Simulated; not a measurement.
**Run report: Ti$_{4}$BN$_{4}$, geometry relaxation (part 1 of 3)**

- system: Ti$_{4}$BN$_{4}$ (slab, 9 atoms in the cell)
- method: DFT PBEsol, scalar-relativistic, plane waves, PAW, no spin polarisation

The structure derives from an entry of the Crystallography Open Database. The input holds or restrains some coordinates. Forces given for the steps count only the free coordinates. It belongs to a series of runs on one base structure; here: B put at a hollow Ti-Ti site.

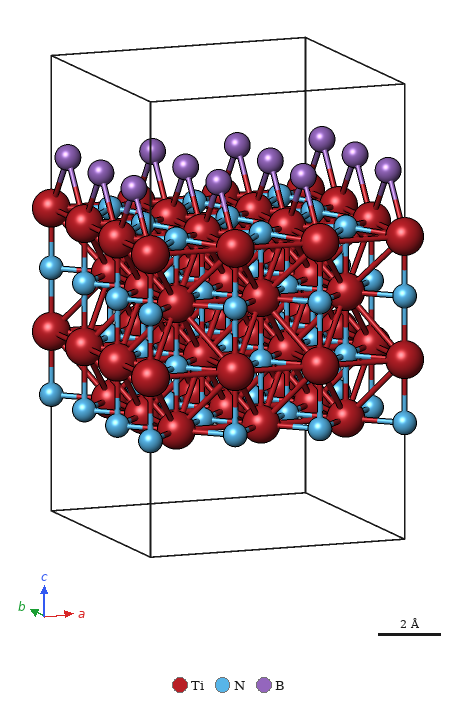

**Figure 1.** The structure as given in the input (ball-and-stick view of the 3 × 3 repeat of the cell, with the vacuum cut short, seen slightly off an axis). An atom can appear more than once, as a periodic image.

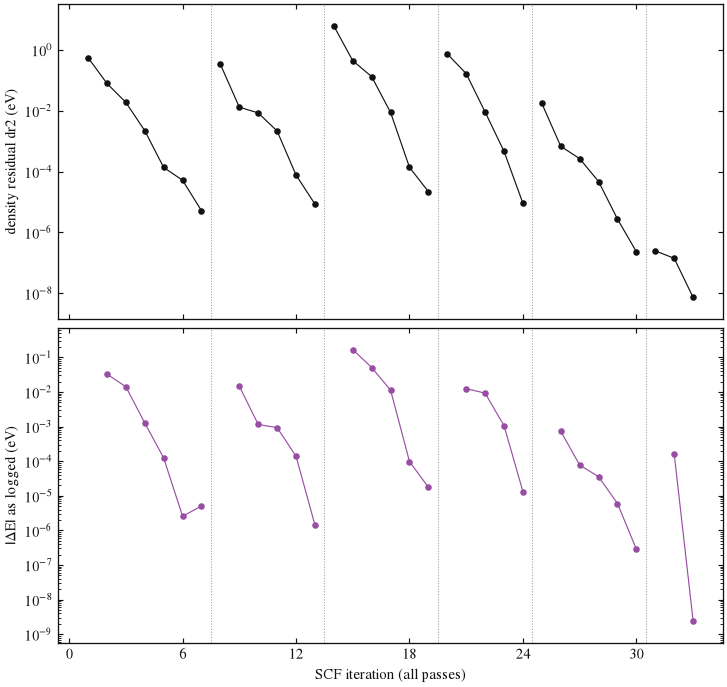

**Figure 2.** Convergence of the self-consistent field: density residual dr2 and size of the energy change against the SCF iteration. The dotted lines part the SCF passes of the relaxation: geometry steps, rejected trials and re-solves on a re-selected basis. The 6 passes take 3 to 7 iterations each, 33 in all.

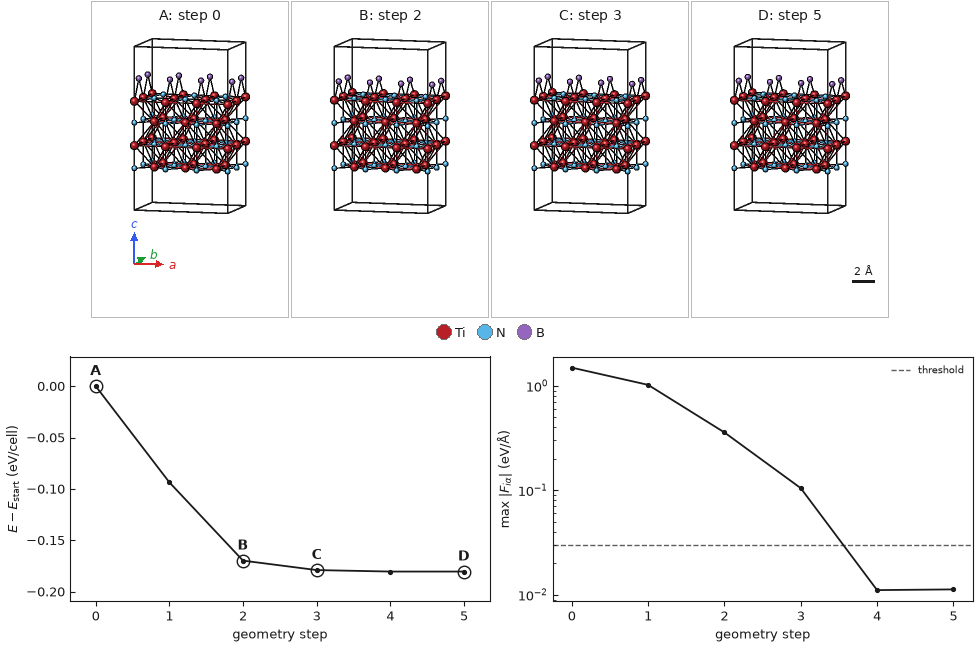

**Figure 3.** Frames of the restrained relaxation (ball-and-stick view of the 3 × 2 repeat of the cell, with the vacuum cut short, seen slightly off an axis) above the curves, on which the letters mark them (the first geometry is step 0 here and step 1 in the log).

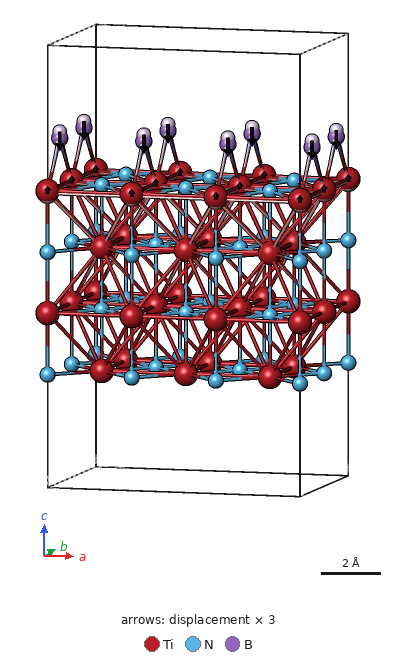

**Figure 4.** Start (faint) and end (solid) with the displacements as black arrows, magnified 3 times (ball-and-stick view of the 3 × 2 repeat of the cell, with the vacuum cut short, seen slightly off an axis). Over 5 geometry steps the energy falls by 0.180 eV per cell of the calculation. The largest force component goes from 1.5 to 0.011 eV/Å. B9 moves most: 0.23 Å. By element the largest moves are B 0.23 Å, Ti 0.09 Å, N 0.02 Å. The cell doesn't change. Among the contacts that change: Ti7–B9 2.445 → 2.200 Å, N6–Ti7 1.981 → 2.098 Å, N4–Ti5 2.102 → 2.141 Å, Ti5–N8 2.155 → 2.117 Å. Among the angles that change: Ti7–B9–Ti7 74.9° → 85.0°, Ti7–N8–Ti7 171.2° → 176.2°, Ti5–N8–Ti7 85.6° → 88.1°. (Atoms are counted from 1 in the order of the input.)

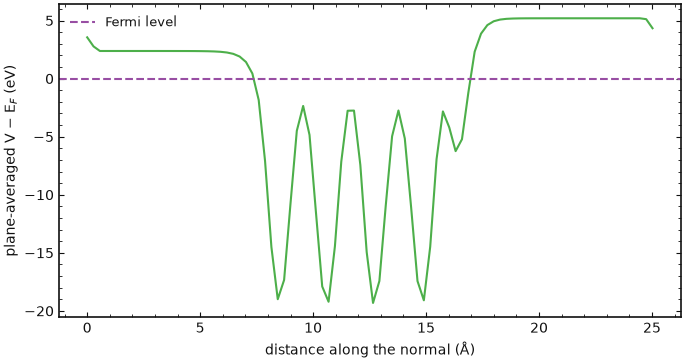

**Figure 5.** Plane average of the electrostatic potential energy of an electron across the cell, from the Fermi level. The vacuum level lies 5.19 eV above the Fermi level on the upper side and 2.38 eV on the lower.

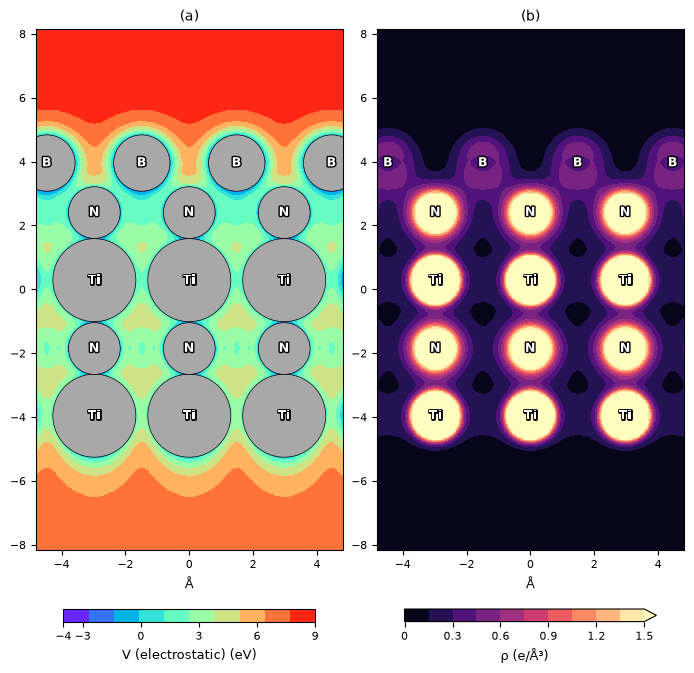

**Figure 6.** (a) electrostatic potential energy of an electron; (b) valence charge density (pseudo) on the (010) plane of the calculation cell, a cut from vacuum to vacuum. Grey discs, where drawn, cover atomic cores. The section cuts through Ti, N and B sites. Ti–N (2.10 Å): ρ at the midpoint is about 0.55 e/Å³. Ti–N (2.14 Å): ρ is about 0.48 e/Å³ halfway. Ti–Ti (2.97 Å): ρ at the midpoint is about 0.21 e/Å³. The density dies away to nearly zero in the vacuum. Core electrons are frozen (PAW), so the fields are smoothed inside the atomic spheres.

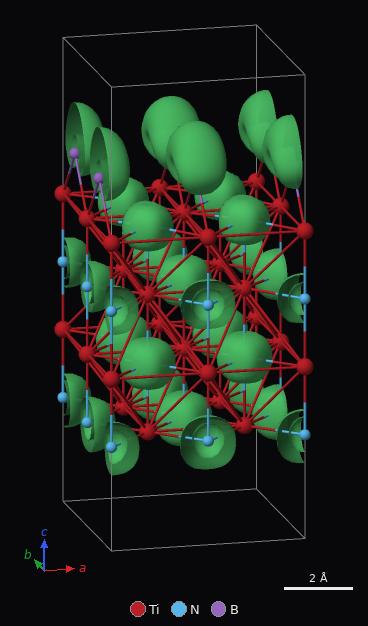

**Figure 7.** Isosurface of the electron localisation function at 0.75 (green), seen slightly off an axis. Core shells and regions of very low density are left out. Sticks mark near contacts. Along the contacts the grid gives the following. Ti–N (2.09 Å): the ELF is about 0.20 at the midpoint (no shared pair; the contact is polar). Ti–B (2.20 Å): the ELF is about 0.30 at the midpoint.

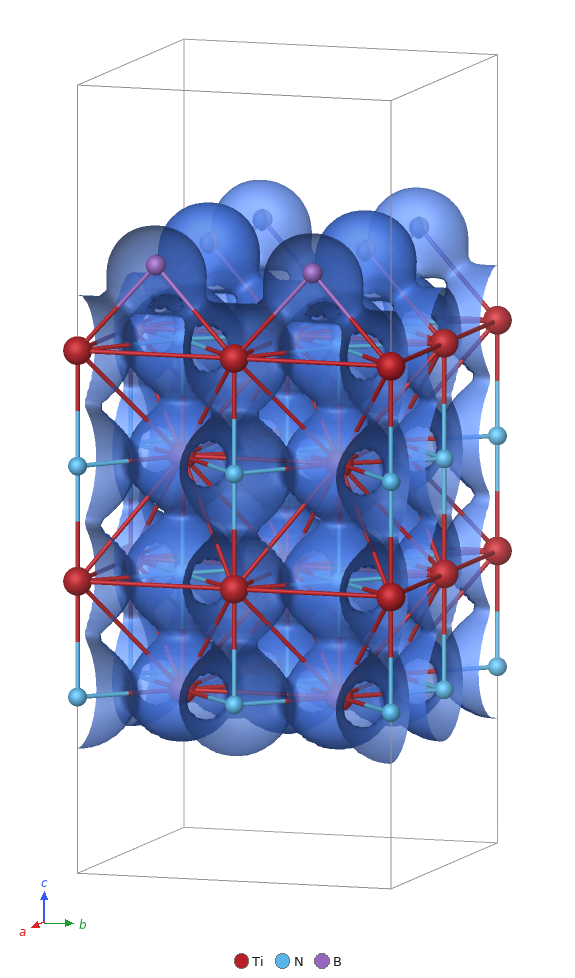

**Figure 8.** Isosurface of the valence electron density at 0.4 e/Å³ (blue), seen slightly off an axis. Sticks mark near contacts. At this value the density is joined into sheets; it holds about 85 % of the electrons treated as valence (semicore included). It is pinched off along the Ti–Ti (2.93 Å) contacts. On the grid the lowest density along these lines, outside the cores, is 0.54 e/Å³ (Ti–N, 2.09 Å), 0.46 e/Å³ (Ti–B, 2.20 Å), 0.21 e/Å³ (Ti–Ti, 2.93 Å) and 0.48 e/Å³ (Ti–N, 2.14 Å).

The input that produced these results follows, with the program's output.

### The input
```yaml
crystal:
  lattice:
    - [2.9726300472, 0.0, 0.0]
    - [0.0, 2.9726300472, 0.0]
    - [0.0, 0.0, 25.305900593]
  atoms:
    - { symbol: Ti, position: [0.5, 0.5, 0.3358900415] }
    - { symbol: "N", position: [0.0, 0.0, 0.3358900415] }
    - { symbol: Ti, position: [0.0, 0.0, 0.4189523635] }
    - { symbol: "N", position: [0.5, 0.5, 0.4189523635] }
    - { symbol: Ti, position: [0.5, 0.5, 0.5020111114] }
    - { symbol: "N", position: [0.0, 0.0, 0.5024976119] }
    - { symbol: Ti, position: [0.0, 0.0, 0.5807977459] }
    - { symbol: "N", position: [0.5, 0.5, 0.5871717184] }
    - { symbol: B, position: [0.0, 0.5, 0.6575110448] }
basis:
  ecutwfc: 420
kpoints:
  mp_grid: { grid: [10, 10, 1] }
hamiltonian:
  xc: pbesol
scf:
  occupations: { method: gaussian, width: 0.1 }
output:
  forces: true
  eigenvalues: true
  write_density: true
  write_potential: true
  elf: true
  volumetric_format: npy
relax:
  adjacent_minimum: "off"
  f_tol: 0.03
  max_steps: 70
  constraints: [{ sites: [0, 1, 2, 3] }]
efield:
  axis: 3
  dipole_correction: true
  ramp_width: 0.04
```

Launched with:
```bash
dft run input.yaml --threads 2 --pin off --max-ram 5120MiB --backend cpu --events-out ev --progress --plain --runs-dir out
```

### Output
```
Engine: dft, x86_64-unknown-linux-gnu
Pseudopotentials: kind: paw
Pseudopotential: Ti, paw, valence charge 12, recommended cutoff 420 eV (normal), Ti.paw
Pseudopotential: N, paw, valence charge 5, recommended cutoff 420 eV (normal), N.paw
Pseudopotential: B, paw, valence charge 3, recommended cutoff 420 eV (normal), B.paw
Functional definition: PBEsol
  exchange = pbesol_x
  correlation = pbesol_c
Crystal: 9 atoms, lattice volume = 223.616 Å³
Basis set: ecut = 420 eV, 4233 PW (Γ), exchange–correlation on 40×40×360 points (8 copies of the dense FFT grid, shifted against one another)
Bands: 45, of which v1, the nominal top of the filled ones, is band 36 counted from 1 (35 counted from 0)
Symmetry: 4 space group operations
Space group: Pmm2 (ITA 25), of the structure as read, at distance tolerance 6.1e-5 Å
k-points: 36 of 100
Non-local potential: Ti, projectors of the file, l = 0: 3, l = 1: 2, l = 2: 3, l = 3: 1
Non-local potential: N, projectors of the file, l = 0: 2, l = 1: 2, l = 2: 1
Non-local potential: B, projectors of the file, l = 0: 2, l = 1: 2, l = 2: 1
PAW form: soft (Blöchl's): semilocal exchange-correlation on the pseudo side does not see the compensation charge
PAW frozen core: Ti, regenerated for the run's functional, and the local potential with it (the file was generated under x = pbe(κ = 0.804, μ = 0.2195149727645171), c = pbe(β = 0.06672455060314922))
PAW frozen core: N, regenerated for the run's functional, and the local potential with it (the file was generated under x = pbe(κ = 0.804, μ = 0.2195149727645171), c = pbe(β = 0.06672455060314922))
PAW frozen core: B, regenerated for the run's functional, and the local potential with it (the file was generated under x = pbe(κ = 0.804, μ = 0.2195149727645171), c = pbe(β = 0.06672455060314922))
PAW one-centre angular grid: Ti, 590 points (default); XC on 64 Gauss nodes
PAW one-centre angular grid: N, 110 points (default); XC on 64 Gauss nodes
PAW one-centre angular grid: B, 110 points (default); XC on 64 Gauss nodes
Initial density: superposition of atomic densities (neutral atoms: chi_scale 0, normalization atom), corrected by the library's trained network
Initial wavefunctions: pseudopotential atomic-orbital guess
Functional: x = pbesol(κ = 0.804, μ = 0.12345679012345678), c = pbesol(β = 0.046)
SCF iter   1: F=—  HF=-11571.631951 eV  |F-HF|=—  |Δ(HF+E_count)|=         —  Δρ=9.44e-3  dr2=5.54e-1  ethr=1.77e-3  p=-0.115 e·Å  D=-9.28e-2 V/Å  ΔV_dip=2.35 eV  dr2_dipole=1.62e-4  V_vac-E_F(+/−)=5.29/2.94 eV  ⟨swp⟩=7.8  Hψ=7623  notcnv=0
efield: sawtooth ramp at fractional position 0.9767 (placed from the atoms, in the widest stretch of the axis that holds none; the zero of the levels goes with the place), width 0.0400; the density the first Hamiltonian is built on has a dipole p = -0.115 e·Å; the dipole correction subtracts the counter field D = -9.28e-2 V/Å, which shifts the + side's vacuum level by +2.35 eV against the − side's; the planar-averaged density in the ramp window peaks in size at 4.8e-6 e/Å³
preconditioner: auto → LDOS  [metal: Δε(μ)=0.016 eV  Ē_g=7.981 eV  σ=0.100 eV  W_gap=0.09  n_scr=46 (ndim 8)  ℏωp=15.5 eV  f_vac=0.553  D(μ)=5.51/eV (n_scr^D=16)  β→1.0]
SCF iter   2: F=—  HF=-11571.599198 eV  |F-HF|=—  |Δ(HF+E_count)|=   3.28e-2  Δρ=6.09e-3  dr2=7.85e-2  ethr=7.80e-4  p=-0.130 e·Å  D=-1.05e-1 V/Å  ΔV_dip=2.65 eV  dr2_dipole=1.49e-3  V_vac-E_F(+/−)=5.27/2.62 eV  ⟨swp⟩=2.1  Hψ=2838  notcnv=0  defer=114
SCF iter   3: F=—  HF=-11571.585012 eV  |F-HF|=—  |Δ(HF+E_count)|=   1.42e-2  Δρ=1.96e-3  dr2=1.87e-2  ethr=1.11e-4  p=-0.131 e·Å  D=-1.06e-1 V/Å  ΔV_dip=2.68 eV  dr2_dipole=3.98e-4  V_vac-E_F(+/−)=5.24/2.56 eV  ⟨swp⟩=3.2  Hψ=2959  notcnv=0  defer=114
SCF iter   4: F=—  HF=-11571.583739 eV  |F-HF|=—  |Δ(HF+E_count)|=   1.27e-3  Δρ=6.84e-4  dr2=2.20e-3  ethr=2.64e-5  p=-0.135 e·Å  D=-1.09e-1 V/Å  ΔV_dip=2.77 eV  dr2_dipole=3.56e-5  V_vac-E_F(+/−)=5.23/2.47 eV  ⟨swp⟩=2.1  Hψ=2074  notcnv=0  defer=113
SCF iter   5: F=—  HF=-11571.583615 eV  |F-HF|=—  |Δ(HF+E_count)|=   1.24e-4  Δρ=1.50e-4  dr2=1.36e-4  ethr=3.09e-6  p=-0.137 e·Å  D=-1.11e-1 V/Å  ΔV_dip=2.81 eV  dr2_dipole=2.26e-5  V_vac-E_F(+/−)=5.23/2.42 eV  ⟨swp⟩=2.0  Hψ=2235  notcnv=0  defer=113
SCF iter   6: F=—  HF=-11571.583613 eV  |F-HF|=—  |Δ(HF+E_count)|=   2.57e-6  Δρ=1.03e-4  dr2=5.16e-5  ethr=1.92e-7  p=-0.139 e·Å  D=-1.13e-1 V/Å  ΔV_dip=2.85 eV  dr2_dipole=5.58e-6  V_vac-E_F(+/−)=5.24/2.39 eV  ⟨swp⟩=3.0  Hψ=3122  notcnv=0  defer=113
SCF iter   7: F=-11571.583604 eV  HF=-11571.583608 eV  |F-HF|=3.79e-6  |Δ(HF+E_count)|=   5.04e-6  Δρ=3.40e-5  dr2=5.14e-6  ethr=3.17e-8  p=-0.140 e·Å  D=-1.13e-1 V/Å  ΔV_dip=2.87 eV  dr2_dipole=1.48e-6  V_vac-E_F(+/−)=5.24/2.36 eV  ⟨swp⟩=24.3  Hψ=18836  notcnv=0
SCF 1 converged in 7 iterations: F = -11571.583604 eV  dr2 = 5.14e-6
  greatest PAW one-centre occupation: 0.999 electrons in one spin orbital (limit 2), on the Ti atom at site 6 (counted from 0), in its partial waves of l = 0
relax step   1: F+E_penalty+E_count = -11571.58360401 eV  Δ(F+E_penalty+E_count) = +0.000e0 eV  max|allowed force component| = 1.496e0 eV/Å  Δτ_max = 0.0000 Å  (7 SCF iters, dr2 threshold 2.25e-5 eV, accepted)
Initial density: handed on by an earlier stage of this run
Initial wavefunctions: those handed on with the density
iter 1 solved again at ethr=4.57e-4 eV; its pass at ethr=3.10e-3 eV (dr2=3.24e-1 eV) is discarded
SCF iter   1: F=—  HF=-11571.694102 eV  |F-HF|=—  |Δ(HF+E_count)|=         —  Δρ=4.68e-3  dr2=3.32e-1  ethr=4.57e-4  p=-0.140 e·Å  D=-1.13e-1 V/Å  ΔV_dip=2.87 eV  dr2_dipole=1.05e-1  V_vac-E_F(+/−)=5.25/2.38 eV  ⟨swp⟩=1.2  Hψ=4670  notcnv=0  defer=104
efield: sawtooth ramp at fractional position 0.9767 (handed on by an earlier solve), width 0.0400; the density the first Hamiltonian is built on has a dipole p = -0.140 e·Å; the dipole correction subtracts the counter field D = -1.13e-1 V/Å, which shifts the + side's vacuum level by +2.87 eV against the − side's; the planar-averaged density in the ramp window peaks in size at 6.8e-6 e/Å³
preconditioner: auto → LDOS  [metal: Δε(μ)=0.021 eV  Ē_g=8.031 eV  σ=0.100 eV  W_gap=0.12  n_scr=46 (ndim 8)  ℏωp=15.5 eV  f_vac=0.557  D(μ)=4.56/eV (n_scr^D=14)  β→1.0]
SCF iter   2: F=—  HF=-11571.679425 eV  |F-HF|=—  |Δ(HF+E_count)|=   1.47e-2  Δρ=2.14e-3  dr2=1.30e-2  ethr=4.57e-4  p=-0.139 e·Å  D=-1.13e-1 V/Å  ΔV_dip=2.85 eV  dr2_dipole=7.15e-5  V_vac-E_F(+/−)=5.20/2.35 eV  ⟨swp⟩=2.3  Hψ=2203  notcnv=0  defer=104
SCF iter   3: F=—  HF=-11571.678280 eV  |F-HF|=—  |Δ(HF+E_count)|=   1.15e-3  Δρ=1.07e-3  dr2=8.42e-3  ethr=1.82e-5  p=-0.140 e·Å  D=-1.14e-1 V/Å  ΔV_dip=2.88 eV  dr2_dipole=1.24e-3  V_vac-E_F(+/−)=5.23/2.35 eV  ⟨swp⟩=3.0  Hψ=3074  notcnv=0  defer=103
SCF iter   4: F=—  HF=-11571.677347 eV  |F-HF|=—  |Δ(HF+E_count)|=   9.32e-4  Δρ=4.76e-4  dr2=2.14e-3  ethr=1.19e-5  p=-0.139 e·Å  D=-1.13e-1 V/Å  ΔV_dip=2.86 eV  dr2_dipole=3.57e-4  V_vac-E_F(+/−)=5.21/2.35 eV  ⟨swp⟩=2.0  Hψ=1906  notcnv=0  defer=101
SCF iter   5: F=—  HF=-11571.677209 eV  |F-HF|=—  |Δ(HF+E_count)|=   1.39e-4  Δρ=1.25e-4  dr2=7.65e-5  ethr=3.01e-6  p=-0.139 e·Å  D=-1.12e-1 V/Å  ΔV_dip=2.84 eV  dr2_dipole=7.52e-6  V_vac-E_F(+/−)=5.19/2.35 eV  ⟨swp⟩=2.0  Hψ=2161  notcnv=0  defer=101
SCF iter   6: F=-11571.677202 eV  HF=-11571.677207 eV  |F-HF|=5.44e-6  |Δ(HF+E_count)|=   1.43e-6  Δρ=4.85e-5  dr2=8.50e-6  ethr=1.08e-7  p=-0.138 e·Å  D=-1.12e-1 V/Å  ΔV_dip=2.83 eV  dr2_dipole=1.61e-7  V_vac-E_F(+/−)=5.18/2.35 eV  ⟨swp⟩=24.2  Hψ=19678  notcnv=0
SCF 2 converged in 6 iterations: F = -11571.677202 eV  dr2 = 8.50e-6
  greatest PAW one-centre occupation: 0.999 electrons in one spin orbital (limit 2), on the Ti atom at site 2 (counted from 0), in its partial waves of l = 0
relax step   2: F+E_penalty+E_count = -11571.67720166 eV  Δ(F+E_penalty+E_count) = -9.360e-2 eV  max|allowed force component| = 1.023e0 eV/Å  Δτ_max = 0.0844 Å  (6 SCF iters, dr2 threshold 1.00e-4 eV, accepted)
```

Cost: the PBEsol relaxation behind this (9 atoms in its input) took 2.7 min on 2 threads of Intel Xeon Platinum 8259CL (Skylake/Cascade Lake), with a peak memory of 0.69 GiB. The host was shared with other jobs. The program was a development build.
